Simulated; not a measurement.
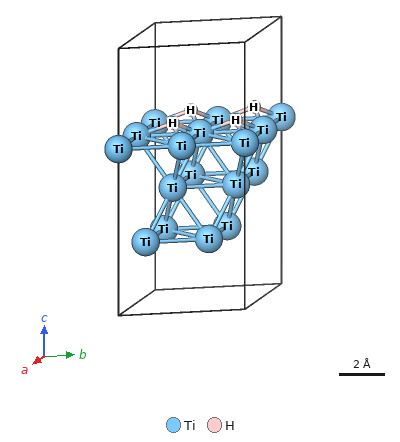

Figure 1. The starting structure (ball-and-stick view of the 2 × 2 repeat of the cell, with the vacuum cut short, seen slightly off an axis). An atom can appear more than once, as a periodic image.

Run report: Ti₃H, geometry relaxation (part 1 of 2)

Ti₃H (slab, 4 atoms in the cell), computed with DFT PBE, scalar-relativistic, plane waves, PAW, PAW set soft_1, no spin polarisation.

The structure derives from an entry of the Crystallography Open Database. The input holds or restrains some coordinates. Forces given for the steps count only the free coordinates.

### Output
```
Engine: dft, aarch64-unknown-linux-gnu
Pseudopotentials: kind: paw
Pseudopotential: Ti, paw, valence charge 12, recommended cutoff 420 eV (normal), [file]
Pseudopotential: H, paw, valence charge 1, recommended cutoff 420 eV (normal), [file]
Functional definition: PBE
  parameter kappa = 0.804
  parameter beta = 0.06672455060314922
  exchange = pbe_x(kappa = kappa, mu = beta*pi^2/3)
  correlation = pbe_c(beta = beta)
Crystal: 4 atoms, lattice volume = 146.377 Å³
Basis set: ecut = 420 eV, 2839 PW (Γ), exchange–correlation on 40×40×270 points (8 copies of the dense FFT grid, shifted against one another)
Bands: 23, of which v1, the nominal top of the filled ones, is band 19 counted from 1 (18 counted from 0)
Symmetry: 6 space group operations
Space group: P3m1 (ITA 156), of the structure as read, at distance tolerance 5.3e-5 Å
k-points: 12 of 81 (time reversal used)
Non-local potential: Ti, projectors of the file, l = 0: 3, l = 1: 2, l = 2: 3, l = 3: 1
Non-local potential: H, projectors of the file, l = 0: 2, l = 1: 1
PAW form: soft (Blöchl's): semilocal exchange-correlation on the pseudo side does not see the compensation charge
PAW one-centre angular grid: Ti, 590 points (default); XC on 64 Gauss nodes
PAW one-centre angular grid: H, 110 points (default); XC on 64 Gauss nodes
Initial density: superposition of atomic densities (neutral atoms: chi_scale 0, normalization atom)
Initial wavefunctions: pseudopotential atomic-orbital guess
Functional: x = pbe(κ = 0.804, μ = 0.2195149727645171), c = pbe(β = 0.06672455060314922)
SCF iter   1: F=—  HF=-7517.134991 eV  |F-HF|=—  |Δ(HF+E_count)|=         —  Δρ=6.02e-2  dr2=4.37e1  ethr=3.10e-3  p=0.000 e·Å  D=4.77e-7 V/Å  ΔV_dip=-0.00 eV  dr2_dipole=8.30e0  V_vac-E_F(+/−)=8.32/8.32 eV  ⟨swp⟩=8.1  Hψ=1440  notcnv=0
efield: sawtooth ramp at fractional position 0.8102 (placed from the atoms, in the widest stretch of the axis that holds none; the zero of the levels goes with the place), width 0.0400; the density the first Hamiltonian is built on has a dipole p = 0.000 e·Å; the dipole correction subtracts the counter field D = 4.77e-7 V/Å, which shifts the + side's vacuum level by -0.00 eV against the − side's; the planar-averaged density in the ramp window peaks in size at 2.1e-6 e/Å³
preconditioner: auto → LDOS  [metal: Δε(μ)=0.053 eV  Ē_g=3.533 eV  σ=0.100 eV  W_gap=0.29  n_scr=12 (ndim 8)  ℏωp=11.1 eV  f_vac=0.541  D(μ)=3.31/eV (n_scr^D=12)  β→1.0]
SCF iter   2: F=—  HF=-7524.253316 eV  |F-HF|=—  |Δ(HF+E_count)|=    7.12e0  Δρ=1.24e-1  dr2=4.67e2  ethr=3.10e-3  p=-0.288 e·Å  D=-3.56e-1 V/Å  ΔV_dip=7.11 eV  dr2_dipole=2.55e2  V_vac-E_F(+/−)=4.84/-2.27 eV  ⟨swp⟩=12.0  Hψ=1630  notcnv=0  defer=3  recentre
SCF iter   3: F=—  HF=-7515.008477 eV  |F-HF|=—  |Δ(HF+E_count)|=    9.24e0  Δρ=3.86e-2  dr2=2.53e1  ethr=3.10e-3  p=0.028 e·Å  D=3.48e-2 V/Å  ΔV_dip=-0.69 eV  dr2_dipole=7.59e0  V_vac-E_F(+/−)=6.52/7.23 eV  ⟨swp⟩=7.0  Hψ=1222  notcnv=0
SCF iter   4: F=—  HF=-7514.182891 eV  |F-HF|=—  |Δ(HF+E_count)|=   8.26e-1  Δρ=6.55e-3  dr2=6.78e-1  ethr=3.10e-3  p=0.230 e·Å  D=2.85e-1 V/Å  ΔV_dip=-5.69 eV  dr2_dipole=4.76e-1  V_vac-E_F(+/−)=4.75/10.42 eV  ⟨swp⟩=4.0  Hψ=599  notcnv=0
SCF iter   5: F=—  HF=-7514.061074 eV  |F-HF|=—  |Δ(HF+E_count)|=   1.22e-1  Δρ=4.97e-3  dr2=1.85e-1  ethr=1.83e-3  p=0.146 e·Å  D=1.80e-1 V/Å  ΔV_dip=-3.60 eV  dr2_dipole=7.38e-3  V_vac-E_F(+/−)=4.69/8.28 eV  ⟨swp⟩=2.5  Hψ=390  notcnv=0  defer=2
SCF iter   6: F=—  HF=-7514.022792 eV  |F-HF|=—  |Δ(HF+E_count)|=   3.83e-2  Δρ=4.50e-3  dr2=1.73e-1  ethr=4.99e-4  p=-0.088 e·Å  D=-1.09e-1 V/Å  ΔV_dip=2.19 eV  dr2_dipole=1.40e-1  V_vac-E_F(+/−)=4.59/2.41 eV  ⟨swp⟩=3.6  Hψ=496  notcnv=0  defer=2
SCF iter   7: F=—  HF=-7514.011481 eV  |F-HF|=—  |Δ(HF+E_count)|=   1.13e-2  Δρ=1.47e-3  dr2=5.48e-2  ethr=4.67e-4  p=-0.063 e·Å  D=-7.77e-2 V/Å  ΔV_dip=1.55 eV  dr2_dipole=4.54e-2  V_vac-E_F(+/−)=4.45/2.91 eV  ⟨swp⟩=2.0  Hψ=335  notcnv=0  defer=1
SCF iter   8: F=—  HF=-7513.999320 eV  |F-HF|=—  |Δ(HF+E_count)|=   1.22e-2  Δρ=7.03e-4  dr2=7.32e-3  ethr=1.48e-4  p=0.009 e·Å  D=1.13e-2 V/Å  ΔV_dip=-0.23 eV  dr2_dipole=4.05e-3  V_vac-E_F(+/−)=4.44/4.66 eV  ⟨swp⟩=2.2  Hψ=335  notcnv=0  defer=1
SCF iter   9: F=—  HF=-7513.999212 eV  |F-HF|=—  |Δ(HF+E_count)|=   1.08e-4  Δρ=2.66e-4  dr2=1.23e-3  ethr=1.98e-5  p=0.008 e·Å  D=9.71e-3 V/Å  ΔV_dip=-0.19 eV  dr2_dipole=7.69e-4  V_vac-E_F(+/−)=4.44/4.64 eV  ⟨swp⟩=2.0  Hψ=323  notcnv=0  defer=2
SCF iter  10: F=—  HF=-7513.999183 eV  |F-HF|=—  |Δ(HF+E_count)|=   2.92e-5  Δρ=8.83e-5  dr2=2.81e-5  ethr=3.31e-6  p=0.004 e·Å  D=4.85e-3 V/Å  ΔV_dip=-0.10 eV  dr2_dipole=9.32e-6  V_vac-E_F(+/−)=4.44/4.54 eV  ⟨swp⟩=1.9  Hψ=313  notcnv=0  defer=2
SCF iter  11: F=-7513.999171 eV  HF=-7513.999188 eV  |F-HF|=1.67e-5  |Δ(HF+E_count)|=   5.08e-6  Δρ=3.65e-5  dr2=1.31e-5  ethr=4.22e-8  p=0.004 e·Å  D=4.35e-3 V/Å  ΔV_dip=-0.09 eV  dr2_dipole=7.45e-6  V_vac-E_F(+/−)=4.44/4.53 eV  ⟨swp⟩=13.1  Hψ=1711  notcnv=0
SCF 1 converged in 11 iterations: F = -7513.999171 eV  dr2 = 1.31e-5
  greatest PAW one-centre occupation: 0.999 electrons in one spin orbital (limit 2), on the Ti atom at site 0 (counted from 0), in its partial waves of l = 0
relax step   1: F+E_penalty+E_count = -7513.99917142 eV  Δ(F+E_penalty+E_count) = +0.000e0 eV  max|allowed force component| = 1.056e0 eV/Å  Δτ_max = 0.0000 Å  (11 SCF iters, dr2 threshold 1.56e-5 eV, accepted)
Initial density: handed on by an earlier stage of this run
Initial wavefunctions: those handed on with the density
iter 1 solved again at ethr=1.91e-3 eV; its pass at ethr=3.10e-3 eV (dr2=7.08e-1 eV) is discarded
SCF iter   1: F=—  HF=-7514.170617 eV  |F-HF|=—  |Δ(HF+E_count)|=         —  Δρ=1.00e-2  dr2=6.58e-1  ethr=1.91e-3  p=0.004 e·Å  D=4.35e-3 V/Å  ΔV_dip=-0.09 eV  dr2_dipole=1.74e-1  V_vac-E_F(+/−)=4.41/4.49 eV  ⟨swp⟩=1.0  Hψ=1009  notcnv=0
efield: sawtooth ramp at fractional position 0.8102 (handed on by an earlier solve), width 0.0400; the density the first Hamiltonian is built on has a dipole p = 0.004 e·Å; the dipole correction subtracts the counter field D = 4.35e-3 V/Å, which shifts the + side's vacuum level by -0.09 eV against the − side's; the planar-averaged density in the ramp window peaks in size at 5.0e-6 e/Å³
preconditioner: auto → LDOS  [metal: Δε(μ)=0.080 eV  Ē_g=2.850 eV  σ=0.100 eV  W_gap=0.40  n_scr=12 (ndim 8)  ℏωp=11.1 eV  f_vac=0.558  D(μ)=5.09/eV (n_scr^D=20)  β→1.0]
SCF iter   2: F=—  HF=-7514.153057 eV  |F-HF|=—  |Δ(HF+E_count)|=   1.76e-2  Δρ=4.07e-3  dr2=6.09e-2  ethr=1.78e-3  p=-0.011 e·Å  D=-1.36e-2 V/Å  ΔV_dip=0.27 eV  dr2_dipole=3.16e-3  V_vac-E_F(+/−)=4.83/4.55 eV  ⟨swp⟩=2.1  Hψ=457  notcnv=0  defer=1
SCF iter   3: F=—  HF=-7514.148123 eV  |F-HF|=—  |Δ(HF+E_count)|=   4.93e-3  Δρ=1.37e-3  dr2=6.18e-3  ethr=1.65e-4  p=-0.000 e·Å  D=-3.53e-4 V/Å  ΔV_dip=0.01 eV  dr2_dipole=6.52e-4  V_vac-E_F(+/−)=4.54/4.54 eV  ⟨swp⟩=2.0  Hψ=399  notcnv=0  defer=2
SCF iter   4: F=—  HF=-7514.147647 eV  |F-HF|=—  |Δ(HF+E_count)|=   4.76e-4  Δρ=2.92e-4  dr2=2.24e-4  ethr=1.67e-5  p=-0.001 e·Å  D=-1.09e-3 V/Å  ΔV_dip=0.02 eV  dr2_dipole=1.74e-5  V_vac-E_F(+/−)=4.56/4.54 eV  ⟨swp⟩=2.4  Hψ=359  notcnv=0  defer=1
SCF iter   5: F=-7514.147624 eV  HF=-7514.147624 eV  |F-HF|=4.87e-8  |Δ(HF+E_count)|=   2.24e-5  Δρ=5.83e-5  dr2=5.03e-6  ethr=1.88e-7  p=-0.001 e·Å  D=-1.06e-3 V/Å  ΔV_dip=0.02 eV  dr2_dipole=3.83e-7  V_vac-E_F(+/−)=4.56/4.54 eV  ⟨swp⟩=6.9  Hψ=1375  notcnv=0
SCF 2 converged in 5 iterations: F = -7514.147624 eV  dr2 = 5.03e-6
relax step   2: F+E_penalty+E_count = -7514.14762440 eV  Δ(F+E_penalty+E_count) = -1.485e-1 eV  max|allowed force component| = 4.347e-1 eV/Å  Δτ_max = 0.1950 Å  (5 SCF iters, dr2 threshold 6.97e-5 eV, accepted)
iter 1 solved again at ethr=9.67e-4 eV; its pass at ethr=3.10e-3 eV (dr2=3.58e-1 eV) is discarded
SCF iter   1: F=—  HF=-7514.184336 eV  |F-HF|=—  |Δ(HF+E_count)|=         —  Δρ=7.15e-3  dr2=3.41e-1  ethr=9.67e-4  p=-0.001 e·Å  D=-1.06e-3 V/Å  ΔV_dip=0.02 eV  dr2_dipole=8.38e-2  V_vac-E_F(+/−)=4.53/4.51 eV  ⟨swp⟩=1.0  Hψ=956  notcnv=0  defer=1
efield: sawtooth ramp at fractional position 0.8102 (handed on by an earlier solve), width 0.0400; the density the first Hamiltonian is built on has a dipole p = -0.001 e·Å; the dipole correction subtracts the counter field D = -1.06e-3 V/Å, which shifts the + side's vacuum level by +0.02 eV against the − side's; the planar-averaged density in the ramp window peaks in size at 1.8e-6 e/Å³
preconditioner: auto → LDOS  [metal: Δε(μ)=0.107 eV  Ē_g=2.806 eV  σ=0.100 eV  W_gap=0.49  n_scr=12 (ndim 8)  ℏωp=11.1 eV  f_vac=0.555  D(μ)=4.96/eV (n_scr^D=14)  β→1.0]
SCF iter   2: F=—  HF=-7514.174737 eV  |F-HF|=—  |Δ(HF+E_count)|=   9.60e-3  Δρ=3.00e-3  dr2=3.19e-2  ethr=9.23e-4  p=-0.018 e·Å  D=-2.22e-2 V/Å  ΔV_dip=0.44 eV  dr2_dipole=5.46e-4  V_vac-E_F(+/−)=5.00/4.55 eV  ⟨swp⟩=2.1  Hψ=425  notcnv=0  defer=1
SCF iter   3: F=—  HF=-7514.171572 eV  |F-HF|=—  |Δ(HF+E_count)|=   3.17e-3  Δρ=1.03e-3  dr2=2.95e-3  ethr=8.63e-5  p=-0.006 e·Å  D=-7.77e-3 V/Å  ΔV_dip=0.16 eV  dr2_dipole=1.36e-4  V_vac-E_F(+/−)=4.70/4.54 eV  ⟨swp⟩=2.5  Hψ=388  notcnv=0  defer=1
SCF iter   4: F=—  HF=-7514.171304 eV  |F-HF|=—  |Δ(HF+E_count)|=   2.68e-4  Δρ=2.00e-4  dr2=1.13e-4  ethr=7.96e-6  p=-0.007 e·Å  D=-9.25e-3 V/Å  ΔV_dip=0.19 eV  dr2_dipole=1.25e-5  V_vac-E_F(+/−)=4.73/4.54 eV  ⟨swp⟩=2.4  Hψ=366  notcnv=0  defer=1
SCF iter   5: F=-7514.171294 eV  HF=-7514.171293 eV  |F-HF|=1.22e-7  |Δ(HF+E_count)|=   1.01e-5  Δρ=4.45e-5  dr2=3.35e-6  ethr=3.19e-8  p=-0.008 e·Å  D=-9.28e-3 V/Å  ΔV_dip=0.19 eV  dr2_dipole=4.85e-8  V_vac-E_F(+/−)=4.73/4.54 eV  ⟨swp⟩=7.2  Hψ=1519  notcnv=0
SCF 3 converged in 5 iterations: F = -7514.171294 eV  dr2 = 3.35e-6
  greatest PAW one-centre occupation: 0.999 electrons in one spin orbital (limit 2), on the Ti atom at site 1 (counted from 0), in its partial waves of l = 0
relax step   3: F+E_penalty+E_count = -7514.17129360 eV  Δ(F+E_penalty+E_count) = -2.367e-2 eV  max|allowed force component| = 1.249e-1 eV/Å  Δτ_max = 0.1507 Å  (5 SCF iters, dr2 threshold 1.18e-5 eV, accepted)
SCF iter   1: F=—  HF=-7514.174050 eV  |F-HF|=—  |Δ(HF+E_count)|=         —  Δρ=1.65e-3  dr2=1.90e-2  ethr=5.28e-4  p=-0.008 e·Å  D=-9.28e-3 V/Å  ΔV_dip=0.19 eV  dr2_dipole=4.92e-3  V_vac-E_F(+/−)=4.73/4.55 eV  ⟨swp⟩=1.7  Hψ=520  notcnv=0  defer=1
efield: sawtooth ramp at fractional position 0.8102 (handed on by an earlier solve), width 0.0400; the density the first Hamiltonian is built on has a dipole p = -0.008 e·Å; the dipole correction subtracts the counter field D = -9.28e-3 V/Å, which shifts the + side's vacuum level by +0.19 eV against the − side's; the planar-averaged density in the ramp window peaks in size at 1.9e-6 e/Å³
preconditioner: auto → LDOS  [insulator: Δε(μ)=0.126 eV  Ē_g=2.815 eV  σ=0.100 eV  W_gap=0.58  n_scr=12 (ndim 8)  ℏωp=11.1 eV  f_vac=0.557  D(μ)=5.20/eV (n_scr^D=34)  ε∞_Penn≈16.5  β→1.0]
SCF iter   2: F=—  HF=-7514.173374 eV  |F-HF|=—  |Δ(HF+E_count)|=   6.76e-4  Δρ=4.29e-4  dr2=4.48e-4  ethr=5.13e-5  p=-0.004 e·Å  D=-5.33e-3 V/Å  ΔV_dip=0.11 eV  dr2_dipole=3.62e-5  V_vac-E_F(+/−)=4.64/4.54 eV  ⟨swp⟩=2.0  Hψ=395  notcnv=0  defer=1
SCF iter   3: F=—  HF=-7514.173376 eV  |F-HF|=—  |Δ(HF+E_count)|=   2.06e-6  Δρ=2.24e-4  dr2=1.51e-4  ethr=1.21e-6  p=-0.006 e·Å  D=-7.78e-3 V/Å  ΔV_dip=0.16 eV  dr2_dipole=6.70e-6  V_vac-E_F(+/−)=4.69/4.54 eV  ⟨swp⟩=3.2  Hψ=450  notcnv=0  defer=1
SCF iter   4: F=—  HF=-7514.173361 eV  |F-HF|=—  |Δ(HF+E_count)|=   1.55e-5  Δρ=3.84e-5  dr2=9.60e-6  ethr=4.08e-7  p=-0.006 e·Å  D=-7.30e-3 V/Å  ΔV_dip=0.15 eV  dr2_dipole=1.63e-6  V_vac-E_F(+/−)=4.68/4.54 eV  ⟨swp⟩=2.0  Hψ=348  notcnv=0  defer=1
SCF iter   5: F=-7514.173360 eV  HF=-7514.173360 eV  |F-HF|=3.67e-7  |Δ(HF+E_count)|=   5.79e-7  Δρ=1.33e-5  dr2=5.71e-7  ethr=3.48e-9  p=-0.006 e·Å  D=-7.19e-3 V/Å  ΔV_dip=0.14 eV  dr2_dipole=4.88e-8  V_vac-E_F(+/−)=4.68/4.54 eV  ⟨swp⟩=8.4  Hψ=1299  notcnv=0
SCF 4 converged in 5 iterations: F = -7514.173360 eV  dr2 = 5.71e-7
relax step   4: F+E_penalty+E_count = -7514.17335970 eV  Δ(F+E_penalty+E_count) = -2.066e-3 eV  max|allowed force component| = 1.038e-2 eV/Å  Δτ_max = 0.0361 Å  (5 SCF iters, dr2 threshold 1.29e-6 eV, accepted)
iter 1 solved again at ethr=1.43e-9 eV; its pass at ethr=3.10e-3 eV (dr2=5.31e-7 eV) is discarded
SCF iter   1: F=—  HF=-7514.173329 eV  |F-HF|=—  |Δ(HF+E_count)|=         —  Δρ=1.32e-5  dr2=5.30e-7  ethr=1.43e-9  p=-0.006 e·Å  D=-7.19e-3 V/Å  ΔV_dip=0.14 eV  dr2_dipole=4.03e-8  V_vac-E_F(+/−)=4.68/4.54 eV  ⟨swp⟩=1.0  Hψ=840  notcnv=0
efield: sawtooth ramp at fractional position 0.8102 (handed on by an earlier solve), width 0.0400; the density the first Hamiltonian is built on has a dipole p = -0.006 e·Å; the dipole correction subtracts the counter field D = -7.19e-3 V/Å, which shifts the + side's vacuum level by +0.14 eV against the − side's; the planar-averaged density in the ramp window peaks in size at 2.4e-6 e/Å³
preconditioner: auto → LDOS  [insulator: Δε(μ)=0.128 eV  Ē_g=2.814 eV  σ=0.100 eV  W_gap=0.58  n_scr=12 (ndim 8)  ℏωp=11.1 eV  f_vac=0.557  D(μ)=5.17/eV (n_scr^D=34)  ε∞_Penn≈16.5  β→1.0]
SCF iter   2: F=—  HF=-7514.173360 eV  |F-HF|=—  |Δ(HF+E_count)|=   3.11e-5  Δρ=1.15e-5  dr2=3.91e-7  ethr=1.43e-9  p=-0.006 e·Å  D=-7.15e-3 V/Å  ΔV_dip=0.14 eV  dr2_dipole=2.65e-8  V_vac-E_F(+/−)=4.68/4.54 eV  ⟨swp⟩=2.2  Hψ=394  notcnv=0
SCF iter   3: F=-7514.173360 eV  HF=-7514.173360 eV  |F-HF|=3.37e-8  |Δ(HF+E_count)|=   2.12e-9  Δρ=2.68e-6  dr2=4.46e-8  ethr=2.70e-10  p=-0.006 e·Å  D=-7.16e-3 V/Å  ΔV_dip=0.14 eV  dr2_dipole=9.79e-9  V_vac-E_F(+/−)=4.68/4.54 eV  ⟨swp⟩=3.1  Hψ=965  notcnv=0
SCF 5 converged in 3 iterations: F = -7514.173360 eV  dr2 = 4.46e-8
relax step   5: F+E_penalty+E_count = -7514.17336017 eV  Δ(F+E_penalty+E_count) = -4.763e-7 eV  max|allowed force component| = 1.055e-2 eV/Å  Δτ_max = 0.0000 Å  (3 SCF iters, accepted)
```

Run time: a run of the PBE relaxation behind this (4 atoms in its input) took 39 s on one thread of Arm Neoverse N1, with a peak memory of 0.33 GiB. The command was `dft run input.yaml --threads 1 --pin off --max-ram 3072MiB --backend cpu --events-out ev --progress --plain --runs-dir out`. The host was shared, so the time is rough. The program was a development build.
